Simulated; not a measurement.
# Charge state +3 of B_i (4-fold void) in BP (F-43m), part 2 of 2

Wanted: the geometry of B_i (4-fold void) at charge +3 in BP (F-43m), and the states that it brings. We take a cell of 54 host atoms with 1 B put in.

Plane-wave PAW DFT, r2SCAN; relaxation and single points of a defect supercell at fixed charge in a uniform background.

So far: The structure; Geometry, r2SCAN.

### Step 3. Levels and charges at this geometry

Level of this step: plane-wave PAW DFT, r2SCAN; single point of a charged defect supercell on the structure relaxed with r2SCAN; PAW set soft_1.

This run also reports how far each state near the gap is spread.

The input, qp3.point/input.yaml:

```yaml
crystal:
  checkpoint: "../qp3.relax.run"
  host: checkpoint
total_charge: 3
basis:
  ecutwfc: 500
  xc_grid: 2
hamiltonian:
  xc: r2scan
  pseudopotentials: { kind: paw, paw: { folder: soft_1 } }
kpoints:
  mp_grid: { grid: [2, 2, 2], shift: [0.5, 0.5, 0.5] }
scf:
  occupations: { method: fixed }
  max_iter: 100
output:
  forces: true
  eigenvalues: true
  charged_corrections:
    epsilon: 9.31
    static_epsilon: 9.42
    defect_position: [0.75, 0.083333, 0.75]
  eigenstates: { localisation: true }
  populations: true
  band_densities: [{ bands: [v1, v1] }, { bands: [c1, c1] }]
  write_density: true
  write_potential: true
  volumetric_format: npy
  elf: true
checkpoint:
  read: "../qp3.relax.run"
  write: "../qp3.point.run"
  compress: false
  write_wavefunctions: false
  write_every: 100000
```

Launch:

```sh
$ dft run input.yaml --threads 4 --pin off --max-ram 7536MiB --backend cpu --events-out ev --progress --plain --runs-dir out
```

Numbers of over 12 decimals in the logs are rounded to 6 here.

What it wrote:

```text
[...]
crystal.checkpoint: the structure is that of <dir>, a `relax` run, at its step 8: its result, under r2scan at a charge of 3 e; 55 atoms read, 0 with a starting moment; crystal.structure_sha256 for this input is
[...]
Crystal: 55 atoms, lattice volume = 630.129 Å³
Basis set: ecut = 500 eV, 16049 PW (Γ), exchange–correlation on 144×144×144 points (8 copies of the dense FFT grid, shifted against one another)
Bands: 163, of which v1, the nominal top of the filled ones, is band 108 counted from 1 (107 counted from 0)
Symmetry: 1 space group operations
[...]
k-points: 4 of 8 (time reversal used)
[...]
SCF iter   1: F=—  HF=-24929.967760 eV  |F-HF|=—  |Δ(HF+E_count)|=         —  Δρ=2.18e-6  dr2=1.97e-8  dr2_τ=2.83e-10  ethr=2.89e-11  ⟨swp⟩=3.0  Hψ=1524  notcnv=0
[...]
SCF iter   2: F=-24929.967760 eV  HF=-24929.967760 eV  |F-HF|=3.76e-9  |Δ(HF+E_count)|=   6.17e-9  Δρ=1.35e-6  dr2=7.63e-9  dr2_τ=6.71e-11  ethr=9.13e-12  ⟨swp⟩=8.0  Hψ=3054  notcnv=0
SCF 1 converged in 2 iterations: F = -24929.967760 eV  dr2 = 7.63e-9
[...]
SCF converged after 2 iterations
Free energy (F): -24929.967760 eV
[...]
Internal energy: -24929.967760 eV  (E = F + TS)
E sigma→0 (E₀):  -24929.967760 eV
Fermi energy:    9.103330 eV
[...]
--- Forces (eV/Å), atoms counted from 1 ---
  atom   1  B     -0.00426343    -0.00112556    -0.00610328
  atom   2  P      0.00560172    -0.00015932     0.00647790
  [... 2 atoms left out ...]
  atom   5  B      0.00296562    -0.00235098     0.00707785
  [... 16 atoms left out ...]
  atom  22  P      0.00985046    -0.00136686     0.00938694
  [... 1 atom left out ...]
  atom  24  P      0.00420415     0.00591913    -0.00238728
  [... 11 atoms left out ...]
  atom  36  P      0.00547214     0.00232650     0.00165520
  atom  37  B     -0.00138038    -0.00714902     0.00826039
  [... 2 atoms left out ...]
  atom  40  P     -0.00402572     0.00543878     0.00371804
  atom  41  B      0.00183157    -0.00092669    -0.00930591
  [... 5 atoms left out ...]
  atom  47  B     -0.00171082    -0.00546930    -0.00402751
  [... 4 atoms left out ...]
  atom  52  P      0.00073718     0.00571447     0.00757745
  [... 2 atoms left out ...]
  atom  55  B     -0.01712768    -0.00420669    -0.01155640
  max |Σ_I F_I| component: 1.06e-3 eV/Å
--- Charged-cell corrections in eV (Makov–Payne, q = +3.000 e, ε = 9.310 of the electrons, 9.420 with the ions) ---
[...]
E_corr1          = +2.344829  (monopole, q²α_M/2εL)
  F Makov-Payne    = n/a  (the rows are of the electrons' constant alone; dft place-levels tells what screens the charge)
[...]
--- Band table (eV) ---
[...]
[... further k-points left out ...]
--- Löwdin populations: 55 sites ---
  site symbol       q [e]
     0      B      3.5993
     1      P      4.2498
  [... 2 atoms left out ...]
     4      B      3.5669
  [... 16 atoms left out ...]
    21      P      4.1738
  [... 1 atom left out ...]
    23      P      4.1719
  [... 11 atoms left out ...]
    35      P      4.1761
    36      B      3.5687
  [... 2 atoms left out ...]
    39      P      4.1725
    40      B      3.5681
  [... 5 atoms left out ...]
    46      B      3.5647
  [... 4 atoms left out ...]
    51      P      4.1769
  [... 2 atoms left out ...]
    54      B      2.8427
  spilling = 0.008484 (of n_electrons = 216.000000)
--- Band densities, each state counted as filled ---
  window                                       electrons  max residual (eV)  cut levels
  bands: [v1, v1]                               2.000000             2.4e-9           0
  bands: [c1, c1]                               2.000000             4.5e-5           0
```

Wall time 25 s (4 threads of Intel Xeon Platinum 8375C at 2.90GHz (Ice Lake), shared host); peak memory 2.6 GiB.

From eigenstates.tsv, first k-point; energies on the run's zero. The participation number counts the atoms that a state is spread over, of 55; bands count from 0.

```csv
spin,band,energy (eV),occupation,participation,largest share on,share
both,102,7.861,2.00,45.4,P4,0.03
both,103,8.144,2.00,52.6,B43,0.03
both,104,8.196,2.00,52.6,B33,0.02
both,105,8.318,2.00,51.4,B33,0.03
both,106,9.065,2.00,16.4,B55,0.20
both,107,9.103,2.00,52.5,B15,0.03
both,108,9.171,0.00,53.3,B31,0.03
both,109,10.887,0.00,19.3,B55,0.17
both,110,11.095,0.00,46.7,P24,0.05
both,111,11.108,0.00,47.9,P54,0.05
both,112,11.269,0.00,47.5,B55,0.04
```

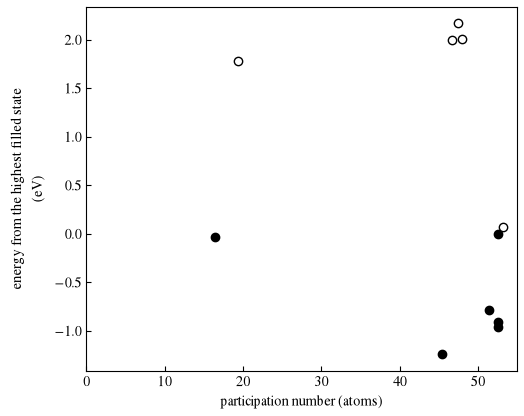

States next to the filling edge at the first k-point: energy against spread. Filled marks are occupied, open marks empty.

Under r2SCAN at the first k-point of a 2×2×2 shifted mesh, the highest filled state is spread over 53 of 55 atoms, and the lowest empty one, 0.07 eV above it, is spread over 53 of 55 atoms.

Löwdin populations of the atoms near the centre, and their excess over far atoms of the same element, which can also hold differences between inequivalent host sites (the log counts sites from 0):

| atom | distance from the centre (Å) | electrons | excess |
| --- | --- | --- | --- |
| B55 | 0.02 | 2.843 | -0.759 |
| B37 | 1.91 | 3.569 | -0.033 |
| B5 | 1.93 | 3.567 | -0.035 |
| B41 | 1.93 | 3.568 | -0.033 |
| B47 | 1.95 | 3.565 | -0.037 |
| P52 | 2.33 | 4.177 | -0.071 |
| P22 | 2.33 | 4.174 | -0.074 |
| P40 | 2.34 | 4.172 | -0.075 |

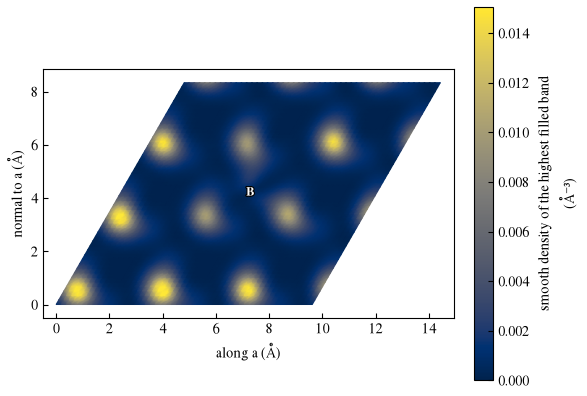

Smooth density of the highest filled band in the ac plane at fractional y = 0.083, through the centre, with atoms of B within 0.45 Å of it.

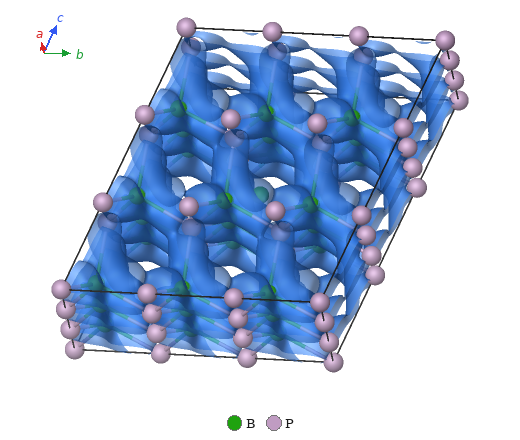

Surface of smooth density of the highest filled band = 0.0047 Å⁻³, which holds about 70 % of the integral of its size. Bonds to atoms that aren't drawn are left out.

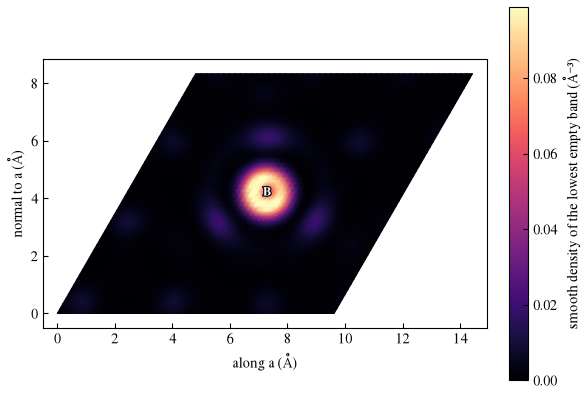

Smooth density of the lowest empty band in the ac plane at fractional y = 0.083, through the centre, with atoms of B within 0.45 Å of it.

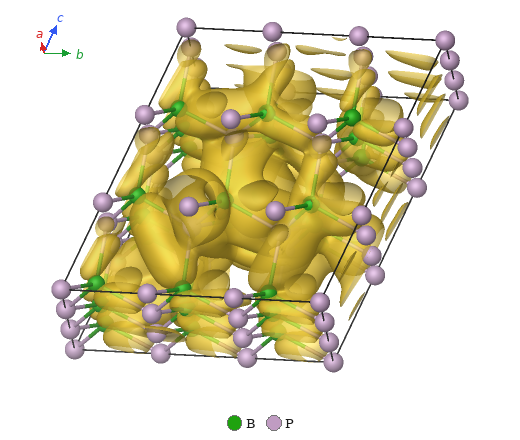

Surface of smooth density of the lowest empty band = 0.0037 Å⁻³, which holds about 70 % of the integral of its size. Bonds to atoms that aren't drawn are left out.

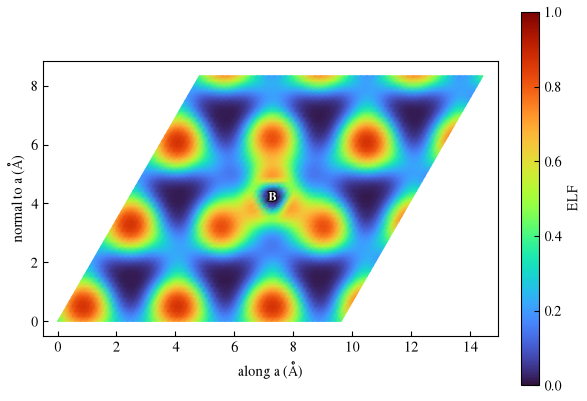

ELF in the ac plane at fractional y = 0.083, through the centre, with atoms of B within 0.45 Å of it. It is the smooth field of the valence electrons, not physical close to the nuclei.

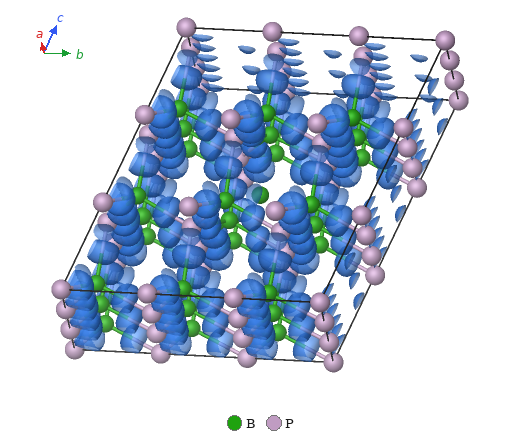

Surface of ELF = 0.85. Bonds to atoms that aren't drawn are left out.

From the caveats of place-levels on the r2SCAN run of this state at a 2×2×2 shifted mesh, each cut to its opening words:

- charge +3: it parts from the run at its places by a charge that spreads by about 2 Å along one vector (1.4 Å or more is wide), by its potential at epsilon 9.31, taken for [...]
- charge +3: a band-filling correction moves a carrier to the host's band edge, which changes its energy by -1.141 eV
- charge +3: its alignment with the host at atomic sites is doubtful: the mean over the far sites moves by -0.0640 eV from their farther parts to their nearer, more than [...]

### Step 4. What came out

| Quantity | Value |
| --- | --- |
| charge | +3 |
| total moment | none, the run has no spin polarisation |
| energy gained in the first finished relaxation of this state as set up | 2.02 eV, from the start as set up |
| largest displacement from the places given at the start | 0.07 Å |
| neighbours of B55 | B 1.92, B 1.93, B 1.93, B 1.95, P 2.32, P 2.33, P 2.33, P 2.34, P 2.34, P 2.35 Å |
| highest filled state at the first k-point | spread over 53 of 55 atoms |
| lowest empty state at the first k-point | 0.07 eV above it, spread over 53 of 55 atoms |

What this shows: At charge +3 the cell relaxes by 2.02 eV from its start (a figure that depends in part on that start) in its first finished relaxation; after the last one (r2SCAN) atoms stand up to 0.07 Å from the places given at the start; at the first k-point the highest filled state is spread over 53 of 55 atoms and the lowest empty one lies 0.07 eV above it. place-levels (r2SCAN) holds charge +3 at 0 μB (lowest) and 2 μB (0.26 eV over the lowest), and puts (+3/+2) at 0.00 eV (with band filling) above the valence top, with a gap of 1.41 eV. The energy fell by 2.022 eV from the randomly displaced start; against the sites as typed, P54 ends farthest off, by 0.07 Å, once the mean shift is taken out. Against a neutral run at the same places, place-levels reads the difference in charge as wide (2.01 Å where it is widest against the cell, wide from 1.36 Å); the carrier so read can be that of either run. Under r2SCAN at a 2×2×2 shifted mesh, the place-levels run that reads this state adds a band-filling term of -1.14 eV, which it does where it finds carriers beyond a band edge of the host. What this leaves open: r2SCAN makes the gap too small and tends to spread out bound carriers.

[Logs are printed without paths, hosts, clocks, repeated set-up lines and the standing remarks that a program may print on its own settings, such as how far it seeks lower states.]

[Hosts, paths, dates, database ids (printed as entryN), source tags and the programs' standing remarks are cut or masked in the printed files.]

[A defect's name tells the site on which it was built; relaxed atoms can leave that site.]

[For some hosts the program warned that the k-mesh of the response run may be too coarse for force constants and the static dielectric constant; such warnings are not shown here.]
